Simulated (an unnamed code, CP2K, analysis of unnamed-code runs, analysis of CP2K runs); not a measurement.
# Levels of V_Li in LiBr (Fm-3m), rung by rung (CP2K and the unnamed code), part 3 of 4

We place the charge-transition levels of V_Li in LiBr (Fm-3m) with atom-centred orbitals, then repeat the energies at other levels of method to see what holds. Model: a cell of 64 host atoms with 1 Li taken out.

CP2K and the unnamed code ; CP2K Gaussian and plane waves DFT, PBEsol, SR-DZVP basis, GTH potentials; charged supercells in a uniform background, point-charge correction with alignment at far sites.

So far. Step 3 (Band edges): The gap at this level is 4.89 eV. Step 4 (Relaxing each charge state): Against the host's sites the lattice moves most at charge −1 (0.09 Å); the smallest move among the states is 0.08 Å.

## Step 5: Corrections and levels

A charged cell interacts with its images and the background. The point-charge term, screened by the static dielectric constant, takes that out, and the potential far from the defect is aligned with the host's. Chemical potentials: Br (solid Br2 (Cmce)) and Li (bcc), run alike.

By state, in eV; the first energy still holds the atoms taken out or put in:

| charge | moment (μB) | energy over the host, electrons at the valence top | point-charge term | potential shift at far sites | its spread | correction |
| --- | --- | --- | --- | --- | --- | --- |
| −1 | 0 | 205.935 | 0.149 | -0.088 | 0.047 | 0.238 |
| +1 | 0 | 205.997 | 0.149 | -0.183 | 0.025 | -0.034 |

Potentials at atomic sites for charge −1, some of the atoms; distances and the model charge refer to the site on which the defect was built:

| atom | distance from that site (Å) | potential less the host's (eV) | point-charge model (eV) |
| --- | --- | --- | --- |
| Br62 | 2.792 | 0.261 | 0.126 |
| Li34 | 3.732 | -0.064 | 0.032 |
| Li28 | 3.745 | -0.067 | 0.031 |
| Br56 | 4.695 | -0.159 | -0.021 |
| Br8 | 4.705 | -0.168 | -0.022 |
| Br38 | 6.055 | -0.070 | -0.038 |
| Br55 | 6.061 | -0.066 | -0.038 |
| Li52 | 6.608 | -0.191 | -0.056 |
| Li26 | 6.615 | -0.192 | -0.056 |
| Li33 | 7.646 | -0.148 | -0.061 |
| Br13 | 8.118 | -0.177 | -0.073 |

Over the charge states the far sites scatter by a standard deviation of up to 0.05 eV about the model once its mean shift is taken off, which is the uncertainty of the alignment.

Limit set by the element alone; other compounds of these elements are not counted. Chemical potentials from the elements' reference states: Br 0.00 eV, Li -3.24 eV. Formation energy by charge state (Br-rich; gap 4.89 eV):

| charge | at valence top (eV) | at conduction bottom (eV) | correction included (eV) |
| --- | --- | --- | --- |
| +1 | 1.00 | 5.89 | -0.03 |
| −1 | 1.21 | -3.67 | 0.24 |

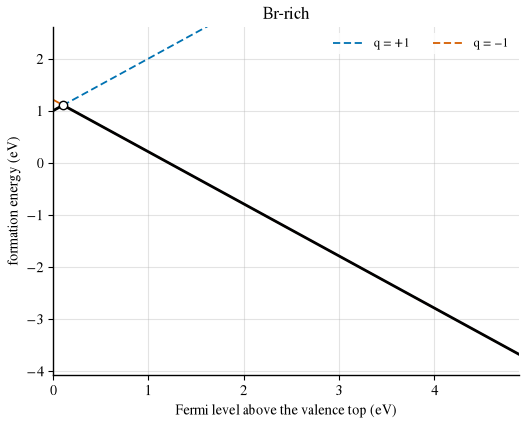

Formation energy against Fermi level; the thick line follows the lowest charge state and circles mark the transition levels.

Limit set by the element alone; other compounds of these elements are not counted. Chemical potentials from the elements' reference states: Li 0.00 eV, Br -3.24 eV. Formation energies (Li-rich), with the Fermi level at the valence top and at the conduction bottom (gap 4.89 eV):

| charge | at valence top (eV) | at conduction bottom (eV) | correction included (eV) |
| --- | --- | --- | --- |
| +1 | 4.25 | 9.13 | -0.03 |
| −1 | 4.45 | -0.43 | 0.24 |

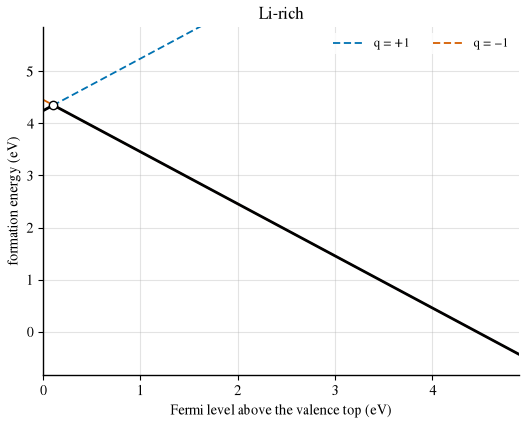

Formation energy against Fermi level; the thick line follows the lowest charge state and circles mark the transition levels.

So at this level: (+1/−1) at 0.10 eV (-0.03 without the correction), in a gap of 4.89 eV. Before or after the correction (+1/−1) lies near a band edge or past it: the carrier may then sit in a band, where the correction doesn't apply, so this need not be the level of a bound state. Charge 0 was not obtained, so a level that spans it is only the mean of those that it hides. At the zone centre alone a defect band is sampled at one point, which in cells of this size can move these levels by tenths of an eV or more.

## Step 6: unnamed code, plane waves, PBEsol, Γ

To see what the orbital basis costs in accuracy, the cells go to a plane-wave program with the same functional and are relaxed once more there. Basis and potentials change, and the atoms may shift. The defect cells stay at the zone centre alone.

File input.yaml:

```yaml
crystal:
  lattice:
    - [10.8239387308, 0.0, 0.0]
    - [0.0, 10.8239387308, 0.0]
    - [0.0, 0.0, 10.8239387308]
  atoms:
    - { symbol: Li, position: [-0.0003599429, -0.0005146925, 0.0004481733] }
    - { symbol: Li, position: [-0.0004869761, 0.2500579565, 0.2502986267] }
[... 28 atom lines left out ...]
    - { symbol: Br, position: [0.2465426927, 0.5003001342, 0.499256152] }
[... 14 atom lines left out ...]
    - { symbol: Br, position: [0.4998475264, 0.2465374266, 0.5002824882] }
[... 6 atom lines left out ...]
    - { symbol: Br, position: [0.5004622748, 0.5003377361, 0.2457348537] }
[... 6 atom lines left out ...]
    - { symbol: Br, position: [0.5002380496, 0.5008420811, 0.7535396497] }
    - { symbol: Br, position: [0.5002689072, 0.7544732286, 0.4998052127] }
    - { symbol: Br, position: [0.7542341289, 0.4996917605, 0.4994149666] }
    - { symbol: Br, position: [0.7506149288, 0.7506012554, 0.7498874672] }
total_charge: 1
basis:
  ecutwfc: 420
  xc_grid: 2
hamiltonian:
  xc: pbesol
kpoints:
  mp_grid: { grid: [1, 1, 1] }
scf:
  occupations: { method: fermi_dirac, width: 0.01 }
  max_iter: 200
output:
  forces: true
  eigenvalues: unsolved
  write_density: true
  write_potential: true
  volumetric_format: npy
relax:
  f_tol: 0.03
  max_steps: 70
```

Launch:

```console
dft run input.yaml --threads 1 --pin off --max-ram 3768MiB --backend cpu --events-out ev --progress --plain --runs-dir out
```

Numbers of over 12 decimals in the logs are rounded to 6 here.

What it wrote:

```text
[... repeated set-up lines and file paths are left out, and long positions are rounded to six places ...]
settings of this run that can trade accuracy for cost: output.eigenvalues: unsolved. Do not mix this run's numbers with those of runs without the same settings; the input reference describes each key
The last accepted step is kept in <dir> (removed where the run ends without a failure and the disk answers)
Engine: dft, aarch64-unknown-linux-gnu
Pseudopotentials: kind: paw
Pseudopotential: Li, paw, valence charge 3, recommended cutoff 420 eV (normal), Li.paw
Pseudopotential: Br, paw, valence charge 7, recommended cutoff 420 eV (normal), Br.paw
Functional definition: PBEsol
  exchange = pbesol_x
  correlation = pbesol_c
Crystal: 63 atoms, lattice volume = 1268.107 Å³
Basis set: ecut = 420 eV, 24837 PW (Γ), exchange–correlation on 150×150×150 points (8 copies of the dense FFT grid, shifted against one another)
Bands: 221, of which v1, the nominal top of the filled ones, is band 158 counted from 1 (157 counted from 0)
Symmetry: 1 space group operations
Space group: P1 (ITA 1), of the structure as read, at distance tolerance 1.1e-4 Å
k-points: 1
Non-local potential: Li, projectors of the file, l = 0: 3, l = 1: 2, l = 2: 1
Non-local potential: Br, projectors of the file, l = 0: 2, l = 1: 2, l = 2: 2
PAW form: soft (Blöchl's): semilocal exchange-correlation on the pseudo side does not see the compensation charge
PAW frozen core: Br, regenerated for the run's functional, and the local potential with it (the file was generated under x = pbe(κ = 0.804, μ = 0.219515), c = pbe(β = 0.066725))
PAW one-centre angular grid: Li, 110 points (default); XC on 64 Gauss nodes
PAW one-centre angular grid: Br, 110 points (default); XC on 64 Gauss nodes
Initial density: superposition of atomic densities (neutral atoms scaled as one to the charged cell's electrons: chi_scale 0, normalization atom), corrected by the library's trained network
Initial wavefunctions: pseudopotential atomic-orbital guess
Functional: x = pbesol(κ = 0.804, μ = 0.123457), c = pbesol(β = 0.046)
SCF iter   1: F=—  HF=-93957.444029 eV  |F-HF|=—  |Δ(HF+E_count)|=         —  Δρ=5.53e-3  dr2=1.51e0  ethr=1.77e-3  ⟨swp⟩=7.0  Hψ=966  notcnv=0  defer=50
preconditioner: auto → Resta (q_TF=auto, 2.164 Å⁻¹)  ε∞=2.9  [insulator: Δε(μ)=4.935 eV  Ē_g=12.171 eV  σ=0.010 eV  W_gap=0.59  n_scr=202 (ndim 8)  ℏωp=16.6 eV  f_vac=0.002  D(μ)=134.49/eV (n_scr^D=1790)  ε∞_Penn≈2.9]
SCF iter   2: F=—  HF=-93957.350444 eV  |F-HF|=—  |Δ(HF+E_count)|=   9.36e-2  Δρ=1.96e-3  dr2=7.91e-2  ethr=4.78e-4  ⟨swp⟩=1.0  Hψ=255  notcnv=0  defer=54
SCF iter   3: F=—  HF=-93957.336482 eV  |F-HF|=—  |Δ(HF+E_count)|=   1.40e-2  Δρ=1.03e-3  dr2=2.33e-2  ethr=2.50e-5  ⟨swp⟩=3.0  Hψ=271  notcnv=0  defer=57
SCF iter   4: F=—  HF=-93957.331182 eV  |F-HF|=—  |Δ(HF+E_count)|=   5.30e-3  Δρ=2.26e-4  dr2=1.15e-3  ethr=7.37e-6  ⟨swp⟩=2.0  Hψ=271  notcnv=0  defer=57
SCF iter   5: F=—  HF=-93957.330314 eV  |F-HF|=—  |Δ(HF+E_count)|=   8.68e-4  Δρ=1.51e-4  dr2=4.37e-4  ethr=3.63e-7  ⟨swp⟩=2.0  Hψ=265  notcnv=0  defer=57
SCF iter   6: F=—  HF=-93957.330267 eV  |F-HF|=—  |Δ(HF+E_count)|=   4.64e-5  Δρ=5.75e-5  dr2=9.02e-5  ethr=1.38e-7  ⟨swp⟩=1.0  Hψ=164  notcnv=0  defer=57
SCF iter   7: F=-93957.330236 eV  HF=-93957.330255 eV  |F-HF|=1.90e-5  |Δ(HF+E_count)|=   1.24e-5  Δρ=2.40e-5  dr2=2.21e-5  ethr=7.12e-9  ⟨swp⟩=10.0  Hψ=1703  notcnv=0
SCF 1 converged in 7 iterations: F = -93957.330236 eV  dr2 = 2.21e-5
[...]
relax step   1: F+E_penalty+E_count = -93957.33023593 eV  Δ(F+E_penalty+E_count) = +0.000e0 eV  max|allowed force component| = 4.490e-2 eV/Å  Δτ_max = 0.0000 Å  (7 SCF iters, dr2 threshold 2.25e-5 eV, accepted)
[...]
SCF 2 converged in 7 iterations: F = -93957.333236 eV  dr2 = 5.85e-8
relax step   2: F+E_penalty+E_count = -93957.33323625 eV  Δ(F+E_penalty+E_count) = -3.000e-3 eV  max|allowed force component| = 2.252e-2 eV/Å  Δτ_max = 0.0413 Å  (7 SCF iters, accepted)
SCF converged after 7 iterations
Free energy (F): -93957.333236 eV
Harris-Foulkes:  -93957.333236 eV  (|F-HF|=2.35e-8)
Internal energy: -93957.294984 eV  (E = F + TS)
E sigma→0 (E₀):  -93957.314110 eV
Entropy (-TS):   -0.038252 eV (-0.607 meV/atom)
Fermi energy:    2.332266 eV
--- Per-component energies (eV) ---
  E_band       = -3087.037097
  E_kinetic    = 4955.795111
  E_local      = -9698.723167  (includes V_loc(G=0)·N_el)
  E_nonlocal   = 1231.149668
  E_hartree    = 2464.759852
  E_xc         = -8712.151002
  E_vxc        = -3768.126829  (∫ρ·V_xc dr)
  E_paw        = -71098.169559  (= ΣΔE_a)
  E_vpaw       = -736.650418  (= ΣTr[D̂ρ^β])
  E_aug_tail   = 0.000517  (compensation charges beyond the density's cutoff)
  E_ewald      = -13102.909055
  E_core_change = 2.952651  (= ΣΔE_core)
  E_smearing   = -0.038252  (= −TS)
  E_closure    = -0.000000  (closes the sum)
  E_deformation_potential = 10.967979  (in the stress; not in F)
  Σ components = -93957.333236   (vs F -93957.333236, Δ=0.00e0)
--- Forces (eV/Å), atoms counted from 1 ---
  atom   1  Li     0.00066904     0.00079050    -0.00103030
  atom   2  Li     0.00129973     0.00127546     0.00116079
  [... 24 atoms left out ...]
  atom  27  Li     0.00367466    -0.00036350    -0.00136784
  [... 3 atoms left out ...]
  atom  31  Br     0.02251642     0.00759527    -0.01572583
  [... 2 atoms left out ...]
  atom  34  Li     0.00108176     0.00179448     0.00163873
  [... 11 atoms left out ...]
  atom  46  Br    -0.00285386     0.02134712     0.00276053
  [... 6 atoms left out ...]
  atom  53  Br     0.01557998     0.00457434     0.02215708
  [... 4 atoms left out ...]
  atom  58  Li    -0.00357886    -0.00068319    -0.00269054
  atom  59  Li    -0.00288592    -0.00121925     0.00215862
  atom  60  Br    -0.00298774     0.01443787    -0.01944884
  atom  61  Br     0.01059522    -0.01910799    -0.00306518
  atom  62  Br    -0.01887866    -0.00898123    -0.01020186
  [... 1 atom left out ...]
  max |Σ_I F_I| component: 2.32e-5 eV/Å
--- Band table (eV) ---
  k-point 0: bands = ["-41.3586", "-41.3575", "-41.3572", "-41.3570", [... 213 left out ...] "11.4758", "11.4792", "11.4861", "11.4924"]
--- Relaxed structure (2 steps of the walk, 2 accepted, 0 SCFs on fresh bases) ---
  F+E_penalty+E_count = -93957.33323625 eV   max|allowed force component| = 2.252e-2 eV/Å
  atoms:
    - { symbol: Li, position: [0.000156, 0.000374, -0.000367] }
    - { symbol: Li, position: [0.000210, 0.250808, 0.250334] }
    [... 24 atoms left out ...]
    - { symbol: Li, position: [0.254649, 0.499900, 0.745460] }
    [... 3 atoms left out ...]
    - { symbol: Br, position: [0.243032, 0.499686, 0.500622] }
    [... 2 atoms left out ...]
    - { symbol: Li, position: [0.500176, 0.254889, 0.254594] }
    [... 11 atoms left out ...]
    - { symbol: Br, position: [0.500268, 0.243113, 0.499551] }
    [... 6 atoms left out ...]
    - { symbol: Br, position: [0.499480, 0.499916, 0.243340] }
    [... 4 atoms left out ...]
    - { symbol: Li, position: [0.745046, 0.500026, 0.745299] }
    - { symbol: Li, position: [0.744885, 0.745405, 0.499934] }
    - { symbol: Br, position: [0.499904, 0.499248, 0.756718] }
    - { symbol: Br, position: [0.499600, 0.756456, 0.500090] }
    - { symbol: Br, position: [0.756377, 0.500486, 0.500294] }
    [... 1 atom left out ...]
settings of this run that can trade accuracy for cost: output.eigenvalues: unsolved. Do not mix this run's numbers with those of runs without the same settings; the input reference describes each key
```

Run time: 47 s. Hardware: 1 thread of Arm Neoverse V1, shared host; peak memory 1.1 GiB.

| charge | moment (μB) | outcome | structures computed | largest displacement of a host atom from its site (Å) | lowest empty less highest filled level (eV) | time |
| --- | --- | --- | --- | --- | --- | --- |
| +1 | 0 | converged | 2 | 0.09 | 0.00 | 47 s |
| −1 | 0 | converged | 2 | 0.09 | 4.95 | 48 s |

The new relaxations moved atoms by at most 0.04 Å, in some state over 40 % of the displacement around the defect, so the programs differ in part on that structure.

At charge +1 filled and empty levels, counted over both spins and all k-points, touch or overlap: the last carrier shares a level or a band, or the held moment keeps an electron of one spin above an empty level of the other.

By state, in eV; the first energy still holds the atoms taken out or put in:

| charge | moment (μB) | energy over the host, electrons at the valence top | point-charge term | potential shift at far sites | its spread | correction |
| --- | --- | --- | --- | --- | --- | --- |
| −1 | 0 | 207.052 | 0.149 | -0.079 | 0.040 | 0.228 |
| +1 | 0 | 207.132 | 0.149 | -0.187 | 0.027 | -0.037 |

Against the first level the gap goes from 4.89 to 4.98 eV, and the level that moves most, (+1/−1), from 0.10 to 0.09 eV.

(Part 3 of 4 ends here.)

[Logs are printed without paths, hosts, clocks, repeated set-up lines and the standing remarks that a program may print on its own settings, such as how far it seeks lower states.]

[Hosts, paths, dates, database ids (printed as entryN), source tags and the programs' standing remarks are cut or masked in the printed files.]

[For some hosts the program warned that the k-mesh of the response run may be too coarse for force constants and the static dielectric constant; such warnings are not shown here.]

[Charge tables in the logs are Mulliken or Hirshfeld populations, whose sizes and signs can differ; where basis functions stand at a vacancy, SIESTA counts their charge against the missing atom's valence.]

[In relaxation paths of CP2K, step 0 can be the structure after the first move, since the trajectory file begins there, and the last row can be the final structure solved once more.]
